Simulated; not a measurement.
# How much light MgTe reflects

MgTe, hexagonal, space group P6₃mc (No. 186), with a = 4.520 Å and c = 7.330 Å. The run used PBE, for independent particles, on a mesh of 6 × 6 × 3 k-points, with Gaussian lines of 0.25 eV full width. The curve follows from the dielectric function for the field across the optic axis.

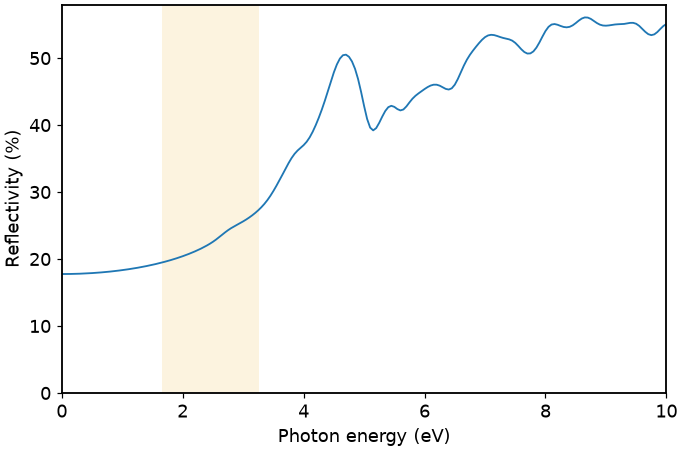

At normal incidence a surface in air reflects 20.4 % of light of 2.0 eV. Visible light is shaded.

Weak waves in the curves can still stem from the k-mesh. The attraction between electron and hole is left out; it would move strength to lower energies. Local fields are left out too. PBE as a rule gives too small a gap, while the missing spin–orbit coupling, sizeable for Te, as a rule widens it.

Unless a measurement is named, the values are calculated.

Cost of the run (SCF and optical response, PBE, MgTe, 4 atoms, k-mesh 6×6×3, cutoff 420 eV, dense mesh 6×6×3): 46 s of wall time on 4 threads of Arm Neoverse V2, shared host.
